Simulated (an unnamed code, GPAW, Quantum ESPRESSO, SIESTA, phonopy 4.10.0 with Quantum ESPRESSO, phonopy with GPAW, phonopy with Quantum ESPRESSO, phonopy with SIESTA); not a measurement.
# CaO (Lime): bases and programs for finite displacements

How far do programs and bases agree on the phonons of CaO (Lime)?

Calculated with Quantum ESPRESSO 7.5; DFT PBE, scalar-relativistic, plane waves, JTH PAW pseudopotentials (first level).

## (1) Set-up

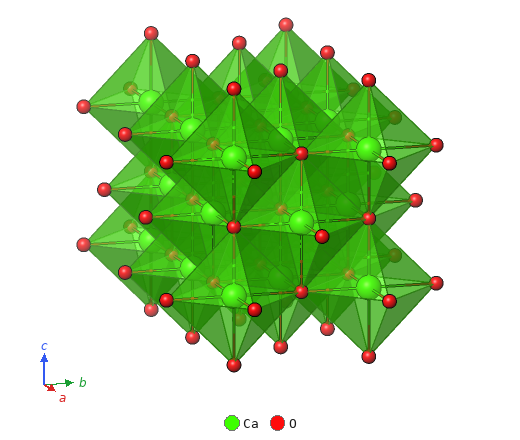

The cell as given, slightly off an axis (calcium green, oxygen red). 2×1×1 cells are drawn. This picture shows the conventional cell, with its axes. Some periodic images of atoms are drawn too.

## (2) A first look

A cheap run with smearing and empty bands tells whether the crystal has a gap, which sets the smearing width and the k meshes later on.

This step: DFT PBE, scalar-relativistic, plane waves, PAW; PAW set soft_1 (unnamed code).

Input file input.yaml:

```yaml
crystal:
  lattice:
    - [-2.4065, 0.0, 2.4065]
    - [0.0, 2.4065, 2.4065]
    - [-2.4065, 2.4065, 0.0]
  atoms:
    - { symbol: Ca, position: [0.0, 0.0, 0.0] }
    - { symbol: O, position: [0.5, 0.5, 0.5] }
kpoints:
  mp_grid: { grid: [6, 6, 6] }
hamiltonian:
  xc: pbe
  pseudopotentials: { kind: paw, paw: { folder: soft_1 } }
scf:
  occupations: { method: gaussian, width: 0.1 }
output:
  forces: true
  stress: true
  eigenvalues: true
```

On the command line:

```bash
$ dft run input.yaml --threads 4 --pin off --max-ram 9216MiB --backend cpu --events-out ev --progress --plain --runs-dir out
```

Numbers of over 12 decimals in the logs are rounded to 6 here.

Output:

```text
Engine: dft, aarch64-unknown-linux-gnu
Pseudopotentials: kind: paw
Pseudopotential: Ca, paw, valence charge 10, recommended cutoff 420 eV (normal), soft_1/Ca.paw
Pseudopotential: O, paw, valence charge 6, recommended cutoff 420 eV (normal), soft_1/O.paw
Functional definition: PBE
  parameter kappa = 0.804
  parameter beta = 0.066725
  exchange = pbe_x(kappa = kappa, mu = beta*pi^2/3)
  correlation = pbe_c(beta = beta)
Crystal: 2 atoms, lattice volume = 27.873 Å³
Basis set: ecut = 420 eV, 537 PW (Γ), exchange–correlation on 48×48×48 points (8 copies of the dense FFT grid, shifted against one another)
Bands: 12, of which v1, the nominal top of the filled ones, is band 8 counted from 1 (7 counted from 0)
Symmetry: 48 space group operations
Space group: Fm-3m (ITA 225), of the structure as read, at distance tolerance 3.0e-5 Å
k-points: 16 of 216
Non-local potential: Ca, projectors of the file, l = 0: 3, l = 1: 2, l = 2: 2
[...]
E_aug_tail   = 0.000767  (compensation charges beyond the density's cutoff)
  E_ewald      = -1128.379897
  E_smearing   = -0.000000  (= −TS)
  E_closure    = 0.000000  (closes the sum)
  Σ components = -2387.727275   (vs F -2387.727275, Δ=0.00e0)
--- Forces (eV/Å), atoms counted from 1 ---
  atom   1  Ca     0.00000000     0.00000000    -0.00000000
  atom   2  O     -0.00000000     0.00000000    -0.00000000
  max |Σ_I F_I| component: 1.49e-29 eV/Å
--- Stress (GPa, compression-positive) ---
        1.191038       0.000000      -0.000000
        0.000000       1.191038       0.000000
        0.000000       0.000000       1.191038
  P = ⅓ Tr σ = 1.1910 GPa (11.910 kbar)
--- Band table (eV; the first three rows and the last of 16) ---
  k-point 0: bands = [... 4 lower, -7.8508, 7.6572, 7.6572, 7.6572, 12.3540, 13.8839, 13.8839, 13.8839]
  k-point 1: bands = [... 4 lower, -7.4978, 6.8053, 7.3126, 7.3126, 13.4576, 13.8597, 14.3369, 14.3369]
  k-point 2: bands = [... 4 lower, -6.9290, 5.5580, 6.7271, 6.7271, 14.1849, 15.3755, 15.3771, 15.3771]
  k-point 15: bands = [... 4 lower, -7.3317, 6.4463, 6.5941, 6.8507, 12.6853, 15.3096, 15.9682, 17.1658]
[key lines of the parts left out:]
SCF converged after 7 iterations
Free energy (F): -2387.727275 eV
Fermi energy:    9.484790 eV
```

The job ended after 0.27 s (4 threads of Arm Neoverse V1, shared host; peak memory 0.25 GiB).

Worked out from the results:

- pressure: 1.191 GPa
- gap on the k-mesh: 3.655 eV
- volume per atom: 13.94 Å³

A gap of 3.7 eV opens on this mesh, so the crystal is taken as an insulator; the start stands at 1.2 GPa.

## (3) The level's own cell, Quantum ESPRESSO PBE

A level has its own equilibrium cell, which is sought here; levels that aren't relaxed below take the first one's cell. Plane waves with JTH PAW potentials: the basis doesn't move with the atoms and converges with the cutoff.

This step: DFT PBE, scalar-relativistic, plane waves, JTH PAW pseudopotentials (Quantum ESPRESSO 7.5).

Input file relax.py:

```python
import os
import numpy as np
from ase.io import read, write
from ase.calculators.espresso import Espresso, EspressoProfile
from ase.constraints import FixSymmetry
from ase.optimize import BFGS
from ase.filters import FrechetCellFilter

def calculator(label):
    return Espresso(profile=EspressoProfile(command='mpirun -n 4 pw.x -nk 4', pseudo_dir=os.path.abspath('pseudo')), directory=label,
                    pseudopotentials={'Ca': 'Ca.upf', 'O': 'O.upf'}, kpts=(8, 8, 8),
                    input_data=dict(ecutwfc=68.0, ecutrho=340.0, occupations='smearing', smearing='gaussian', degauss=0.002, conv_thr=1e-10,
                                    mixing_beta=0.7, electron_maxstep=200, tprnfor=True, tstress=True))

atoms = read('POSCAR')
atoms.set_constraint(FixSymmetry(atoms, symprec=1e-3))
atoms.calc = calculator('relax')
opt = BFGS(FrechetCellFilter(atoms), trajectory='relax.traj')
if not opt.run(fmax=0.002, steps=80):
    raise RuntimeError('relaxation not converged')
print('cell', atoms.cell.cellpar().round(4), 'volume per atom', round(atoms.get_volume() / len(atoms), 4))
```

Input file POSCAR:

```
Ca O 
 1.0000000000000000
    -2.4064999999999999    0.0000000000000000    2.4064999999999999
     0.0000000000000000    2.4064999999999999    2.4064999999999999
    -2.4064999999999999    2.4064999999999999    0.0000000000000000
 Ca  O  
   1   1
Direct
 -0.0000000000000000  0.0000000000000000 -0.0000000000000000
  0.5000000000000000  0.5000000000000000  0.5000000000000000
```

On the command line:

```bash
$ python relax.py
```

Output:

```text
[clock times left out]
Step          Energy          fmax
BFGS:    0    -2387.521803        0.090058
BFGS:    1    -2387.522150        0.071745
BFGS:    2    -2387.522891        0.000943
cell [ 3.4141  3.4141  3.4141 60.     60.     60.    ] volume per atom 14.0695
```

Relaxation path:

| step | energy less that of the first step (eV) | volume (Å³) |
| --- | --- | --- |
| 1 | 0.0000 | 27.87 |
| 2 | -0.0003 | 27.93 |
| 3 | -0.0011 | 28.14 |

| conventional cell, symmetrised | before | after | change |
| --- | --- | --- | --- |
| a (Å) | 4.813 | 4.828 | +0.3 % |
| b (Å) | 4.813 | 4.828 | +0.3 % |
| c (Å) | 4.813 | 4.828 | +0.3 % |
| volume (Å³/atom) | 13.94 | 14.07 | +1.0 % |

The relaxed structure:

```cif
data_structure
_symmetry_space_group_name_H-M 'P 1'
_symmetry_Int_Tables_number 1
_cell_length_a 3.4141
_cell_length_b 3.4141
_cell_length_c 3.4141
_cell_angle_alpha 60.000
_cell_angle_beta 60.000
_cell_angle_gamma 60.000
_cell_volume 28.14
loop_
_atom_site_label
_atom_site_type_symbol
_atom_site_fract_x
_atom_site_fract_y
_atom_site_fract_z
_atom_site_occupancy
Ca1 Ca 0.00000 0.00000 0.00000 1
O2 O 0.50000 0.50000 0.50000 1
```

Worked out from the results:

```
volume per atom : 14.07 Å³
```

The cutoff is raised for this step, since the stress converges more slowly than the forces and a low one would shrink the cell.

## (4) Forces on displaced supercells, Quantum ESPRESSO PBE (own cell)

Moving one atom of a 2×2×2 supercell by 0.02 Å and reading all forces gives a row of force constants; symmetry keeps the number of cells small.

Input file forces.py:

```python
import os
import numpy as np
from ase.io import read, write
from ase.calculators.espresso import Espresso, EspressoProfile
from glob import glob

def calculator(label):
    return Espresso(profile=EspressoProfile(command='mpirun -n 4 pw.x -nk 4', pseudo_dir=os.path.abspath('pseudo')), directory=label,
                    pseudopotentials={'Ca': 'Ca.upf', 'O': 'O.upf'}, kpts=(4, 4, 4),
                    input_data=dict(ecutwfc=50.0, ecutrho=250.0, occupations='smearing', smearing='gaussian', degauss=0.002, conv_thr=1e-10,
                                    mixing_beta=0.7, electron_maxstep=200, tprnfor=True, tstress=False))

forces = []
for name in sorted(glob('POSCAR-*')):
    atoms = read(name, format='vasp')
    atoms.calc = calculator(name.replace('POSCAR', 'disp'))
    forces.append(atoms.get_forces())
    print(name, 'energy', round(atoms.get_potential_energy(), 6), 'eV  largest force', round(float(abs(forces[-1]).max()), 5), 'eV/A', flush=True)
np.save('forces.npy', np.array(forces))
```

Input file POSCAR:

```
Ca O 
 1.0000000000000000
    -2.4141246999999986    0.0000000000000000    2.4141246999999981
     0.0000000000000000    2.4141246999999972    2.4141246999999977
    -2.4141246999999986    2.4141246999999981    0.0000000000000000
 Ca  O  
   1   1
Direct
 -0.0000000000000000  0.0000000000000000  0.0000000000000000
  0.4999999999999999  0.5000000000000000  0.5000000000000001
```

Input file displace.py:

```python
import phonopy
from phonopy.interface.calculator import read_crystal_structure, write_supercells_with_displacements

cell, info = read_crystal_structure('POSCAR', interface_mode='vasp')
ph = phonopy.Phonopy(cell, supercell_matrix=[2, 2, 2], primitive_matrix='P')
ph.generate_displacements(distance=0.02)
write_supercells_with_displacements('vasp', ph.supercell, ph.supercells_with_displacements)
ph.save('phonopy_disp.yaml')
print(len(ph.supercells_with_displacements), 'displaced supercells of', len(ph.supercell), 'atoms')
```

On the command line:

```bash
$ python displace.py
$ python forces.py
```

Output:

```text
POSCAR-001 energy -19099.968247 eV  largest force 0.11503 eV/A
POSCAR-002 energy -19099.968626 eV  largest force 0.08822 eV/A
```

The largest force components lie between 0.088 and 0.12 eV/Å. The forces are taken at 50 Ry, well under the cutoff of the relaxation, so they carry a larger basis error.

## (5) From forces to phonons, Quantum ESPRESSO PBE (own cell)

Forces over shifts give the constants, symmetry fills in the rest, and the drift of the forces is removed so that the acoustic modes vanish at Γ. Only wavevectors that fit the supercell are exact.

Input file phonons.py:

```python
import numpy as np
import phonopy

ph = phonopy.load('phonopy_disp.yaml', produce_fc=False, is_nac=False)
f = np.load('forces.npy')
ph.forces = f - f.mean(axis=1, keepdims=True)
ph.produce_force_constants()
ph.symmetrize_force_constants()
ph.run_mesh([2, 2, 2], is_gamma_center=True)
for q, w, x in zip(ph.mesh.qpoints, ph.mesh.weights, ph.mesh.frequencies):
    print('q', np.round(q, 4), 'weight', w, 'THz', np.round(x, 3))
ph.run_mesh([15, 15, 15], is_gamma_center=True)
ph.run_thermal_properties(temperatures=[100, 300], cutoff_frequency=0.05)
for t, F, S, C in zip(*ph.thermal_properties.thermal_properties):
    print(f'T {t:.0f} K  F {F:.3f} kJ/mol  S {S:.3f} J/K/mol  Cv {C:.3f} J/K/mol')
```

On the command line:

```bash
$ python phonons.py
```

Output:

```text
q [0. 0. 0.] weight 1 THz [-0.     0.     0.     7.675  7.675  7.675]
q [-0.5  0.   0. ] weight 4 THz [ 5.049  5.049  8.756  8.756 10.874 13.788]
q [-0.5 -0.5  0. ] weight 3 THz [ 5.927  5.927  8.355  8.513  8.513 11.476]
T 100 K  F 9.576 kJ/mol  S 7.566 J/K/mol  Cv 17.485 J/K/mol
T 300 K  F 4.381 kJ/mol  S 42.698 J/K/mol  Cv 42.997 J/K/mol
```

Numbers from this step:

```yaml
share_of_modes_beyond_3i_cm_minus1_on_the_dense_interpolated_mesh: 0
mean_frequency: 272.6 cm⁻¹
debye_temperature_second_moment: 527 K
logarithmic_mean_frequency: 259 cm⁻¹
lowest_frequency_on_the_path: 0 cm⁻¹
highest_optical_zone_centre_mode_no_lo_to_term: 256.0 cm⁻¹
lowest_optical_zone_centre_mode: 256.0 cm⁻¹
lowest_mode_on_the_q_mesh_acoustic_ones_at_the_zone_centre_apart: 168.4 cm⁻¹
zero_point_energy_per_atom: 50.69 meV
heat_capacity_at_300_k: 21.50 J/(mol atoms K)
vibrational_entropy_at_300_k: 21.36 J/(mol atoms K)
```

No LO-TO term; unit eigenvectors of the mass-weighted matrix. The modes at Γ (shares of kinetic energy by element, %):

```csv
mode,frequency (cm⁻¹),symmetry,Ca %,O %
1,0.0,T1u,71,29
2,0.0,T1u,71,29
3,0.0,T1u,71,29
4,256.0,T1u,29,71
5,256.0,T1u,29,71
6,256.0,T1u,29,71
```

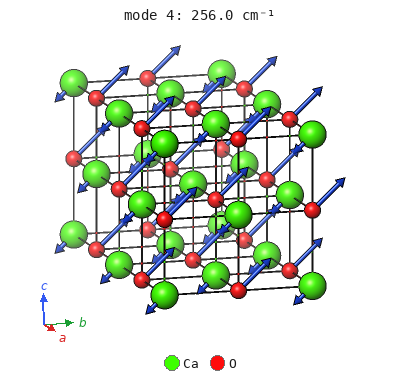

Displacement patterns of mode 4 at Γ; arrows are exaggerated. 2×1×1 conventional cells are drawn. Some periodic images of atoms are drawn too.

Frequencies (cm⁻¹) at each irreducible wavevector; negative means imaginary. Frequencies by wavevector:

```csv
q (fractions),star,mode 1,mode 2,mode 3,mode 4,mode 5,mode 6
0 0 0,1,0,0,0,256,256,256
-0.5 0 0,4,168.4,168.4,292.1,292.1,362.7,459.9
-0.5 -0.5 0,3,197.7,197.7,278.7,284,284,382.8
```

Phonopy, no LO-TO term. Phonon branches along the path, in cm⁻¹:

```csv
point,branch 1,branch 2,branch 3,branch 4,branch 5,branch 6
Γ,0,0,0,256,256,256
X,198,198,279,284,284,383
U,188,264,276,278,346,371
jump to K,188,264,276,278,346,371
Γ,0,0,0,256,256,256
L,168,168,292,292,363,460
W,219,263,263,302,350,350
X,198,198,279,284,284,383
```

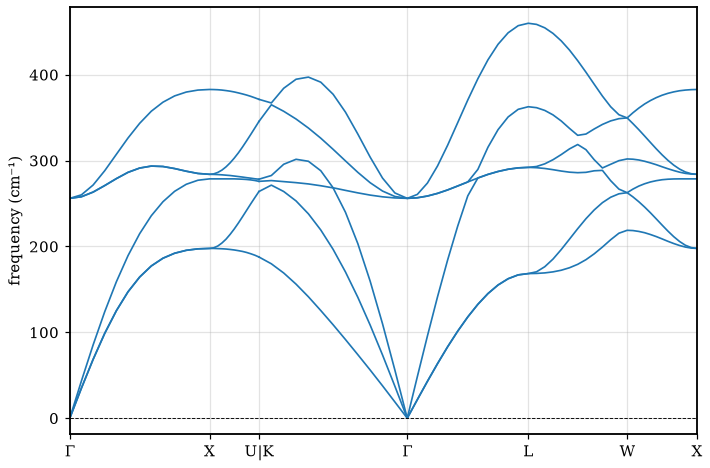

Phonon branches along the path.

The phonon density of states has structure finer than the step of the table below, so its rows give means over 25 cm⁻¹, whole bins alone (the curve runs from -10 to 483 cm⁻¹). Peaks (cm⁻¹: height): Ca 194.5: 0.0238, 278.2: 0.0207; O 287.5: 0.0593, 380.5: 0.0213.

Phonopy on the run's constants, 21x21x21 mesh, Gaussian sigma 3.5 cm-1. Table of phonon density of states by wavenumber; means over each step; values in 1/cm⁻¹/cell:

```csv
wavenumber (cm⁻¹),Ca,O
25,9.7e-5,3.7e-5
50,5.0e-4,1.8e-4
75,0.00112,3.3e-4
100,0.00251,5.9e-4
125,0.00483,8.4e-4
150,0.00980,1.0e-3
175,0.0206,0.00106
200,0.0192,0.00101
225,0.0111,4.6e-4
250,0.0101,0.00132
275,0.0150,0.0292
300,0.0132,0.0288
325,0.00668,0.0141
350,0.00345,0.00797
375,0.00115,0.0145
400,4.2e-4,0.0110
425,9.7e-5,0.00551
450,1.2e-5,0.00217
```

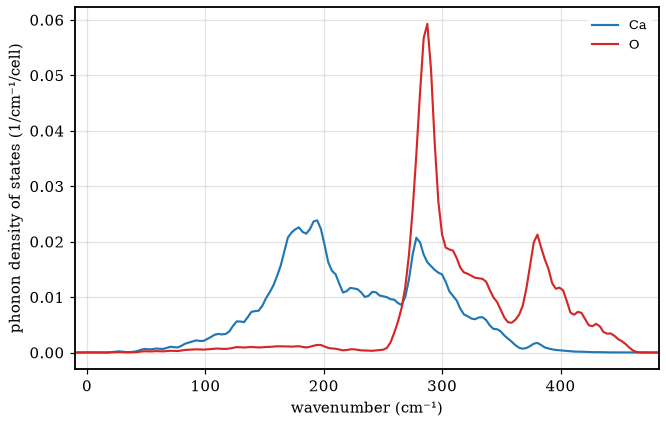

Phonon density of states against wavenumber.

Harmonic thermodynamic functions per atom, summed by phonopy over a mesh off the zone centre; melting is ignored. Thermodynamic functions:

| T (K) | F_vib (meV/atom) | S (J/mol-atom/K) | C_V (J/mol-atom/K) |
| --- | --- | --- | --- |
| 0 | 50.69 | 0 | 0 |
| 50 | 50.63 | 0.536 | 1.756 |
| 100 | 49.62 | 3.792 | 8.746 |
| 200 | 40.78 | 13.27 | 18.13 |
| 300 | 22.67 | 21.36 | 21.5 |
| 400 | -2.91 | 27.77 | 22.91 |
| 500 | -34.47 | 32.96 | 23.61 |
| 600 | -70.95 | 37.31 | 24.01 |
| 700 | -111.6 | 41.03 | 24.25 |
| 800 | -155.8 | 44.28 | 24.41 |
| 900 | -203.2 | 47.16 | 24.52 |
| 1000 | -253.5 | 49.75 | 24.6 |

The lowest mode on the 2×2×2 mesh, acoustic ones at Γ apart, lies at 168 cm⁻¹.

## (6) Relaxing the cell, SIESTA PBE DZP

A level has its own equilibrium cell, which is sought here; levels that aren't relaxed below take the first one's cell. Strictly confined atomic orbitals (DZP) keep the basis small; forces then carry an error of the basis and a ripple from the real-space grid.

This step: DFT PBE, numerical atomic orbitals (DZP), PseudoDojo norm-conserving pseudopotentials converted to PSML (SIESTA 5.4.2).

Input file relax.py:

```python
import os
import numpy as np
from ase.io import read, write
from ase.units import Rydberg
from ase.calculators.siesta import Siesta
from ase.calculators.siesta.parameters import Species
from ase.constraints import FixSymmetry
from ase.optimize import BFGS
from ase.filters import FrechetCellFilter

def calculator(label):
    return Siesta(label='siesta', directory=label, command='mpirun -n 4 siesta < PREFIX.fdf > PREFIX.out', xc='PBE', basis_set='DZP',
                  energy_shift=0.005 * Rydberg, mesh_cutoff=800 * Rydberg, spin='non-polarized', pseudo_path=os.path.abspath('pseudo'), symlink_pseudos=True,
                  species=[Species(symbol=e, basis_set='DZP', pseudopotential=e + '.psml') for e in ['Ca', 'O']],
                  fdf_arguments={'kgrid.MonkhorstPack': ['8 0 0 0.0', '0 8 0 0.0', '0 0 8 0.0'], 'SCF.DM.Tolerance': 1e-6, 'MaxSCFIterations': 200, 'SCF.MustConverge': True,
                                 'ElectronicTemperature': '0.01 eV', 'SCF.Mixer.Weight': 0.2, 'SCF.Mixer.History': 8, 'Diag.ParallelOverK': True,
                                 'Grid.CellSampling': ['0.5 0.5 0.0', '0.5 0.0 0.5', '0.0 0.5 0.5']})

atoms = read('POSCAR')
atoms.set_constraint(FixSymmetry(atoms, symprec=1e-3))
atoms.calc = calculator('relax')
opt = BFGS(FrechetCellFilter(atoms), trajectory='relax.traj')
if not opt.run(fmax=0.002, steps=80):
    raise RuntimeError('relaxation not converged')
print('cell', atoms.cell.cellpar().round(4), 'volume per atom', round(atoms.get_volume() / len(atoms), 4))
```

POSCAR is that of step 4.

On the command line:

```bash
$ python relax.py
```

Output:

```text
[clock times left out]
Step          Energy          fmax
BFGS:    0    -1505.080425        0.718212
BFGS:    1    -1505.100134        0.564395
BFGS:    2    -1505.134458        0.059626
BFGS:    3    -1505.134881        0.004627
BFGS:    4    -1505.134883        0.000365
cell [ 3.5053  3.5053  3.5053 60.     60.     60.    ] volume per atom 15.2275
```

Relaxation path:

| step | energy less that of the first step (eV) | volume (Å³) |
| --- | --- | --- |
| 1 | 0.0000 | 28.14 |
| 2 | -0.0197 | 28.58 |
| 3 | -0.0540 | 30.24 |
| 4 | -0.0545 | 30.44 |
| 5 | -0.0545 | 30.46 |

```
conventional cell, symmetrised  before  after  change
                         a (Å)   4.828  4.957  +2.7 %
                         b (Å)   4.828  4.957  +2.7 %
                         c (Å)   4.828  4.957  +2.7 %
              volume (Å³/atom)   14.07  15.23  +8.2 %
```

Final coordinates:

```
CELL_PARAMETERS angstrom
-2.47862 0.00000 2.47862
0.00000 2.47862 2.47862
-2.47862 2.47862 0.00000
ATOMIC_POSITIONS crystal
Ca 0.00000 0.00000 0.00000
O 0.50000 0.50000 0.50000
```

Numbers from this step:

* volume per atom: 15.23 Å³

Its volume is 8.2 % above that of the first level, more than one functional should allow: the basis or the potentials of one of the two are at fault.

## (7) Forces on displaced supercells, SIESTA PBE DZP (own cell)

Input file forces.py:

```python
import os
import numpy as np
from ase.io import read, write
from ase.units import Rydberg
from ase.calculators.siesta import Siesta
from ase.calculators.siesta.parameters import Species
from glob import glob

def calculator(label):
    return Siesta(label='siesta', directory=label, command='mpirun -n 4 siesta < PREFIX.fdf > PREFIX.out', xc='PBE', basis_set='DZP',
                  energy_shift=0.005 * Rydberg, mesh_cutoff=800 * Rydberg, spin='non-polarized', pseudo_path=os.path.abspath('pseudo'), symlink_pseudos=True,
                  species=[Species(symbol=e, basis_set='DZP', pseudopotential=e + '.psml') for e in ['Ca', 'O']],
                  fdf_arguments={'kgrid.MonkhorstPack': ['4 0 0 0.0', '0 4 0 0.0', '0 0 4 0.0'], 'SCF.DM.Tolerance': 1e-6, 'MaxSCFIterations': 200, 'SCF.MustConverge': True,
                                 'ElectronicTemperature': '0.01 eV', 'SCF.Mixer.Weight': 0.2, 'SCF.Mixer.History': 8, 'Diag.ParallelOverK': True,
                                 'Grid.CellSampling': ['0.5 0.5 0.0', '0.5 0.0 0.5', '0.0 0.5 0.5']})

forces = []
for name in sorted(glob('POSCAR-*')):
    atoms = read(name, format='vasp')
    atoms.calc = calculator(name.replace('POSCAR', 'disp'))
    forces.append(atoms.get_forces())
    print(name, 'energy', round(atoms.get_potential_energy(), 6), 'eV  largest force', round(float(abs(forces[-1]).max()), 5), 'eV/A', flush=True)
np.save('forces.npy', np.array(forces))
```

Input file POSCAR:

```
Ca O 
 1.0000000000000000
    -2.4786177999999985    0.0000000000000000    2.4786177999999985
     0.0000000000000000    2.4786177999999985    2.4786177999999985
    -2.4786177999999985    2.4786177999999981    0.0000000000000000
 Ca  O  
   1   1
Direct
 -0.0000000000000000  0.0000000000000000 -0.0000000000000000
  0.5000000000000000  0.5000000000000001  0.5000000000000000
```

displace.py is that of step 4.

On the command line:

```bash
$ python displace.py
$ python forces.py
```

Output:

```text
POSCAR-001 energy -12041.077102 eV  largest force 0.13887 eV/A
POSCAR-002 energy -12041.077477 eV  largest force 0.11221 eV/A
```

Numbers from this step:

* net force left over, by displaced cell: 5.00e-5, 1.00e-4 eV/Å

The largest force components lie between 0.11 and 0.14 eV/Å.

[end of part 1 of 3]

[Host names and launcher messages were left out of these logs when they were recorded.]

[Logs are printed without paths, hosts, clocks, repeated set-up lines and the standing remarks that a program may print on its own settings, such as how far it seeks lower states.]

[Hosts, paths, dates, database ids (printed as entryN), source tags and the programs' standing remarks are cut or masked in the printed files.]
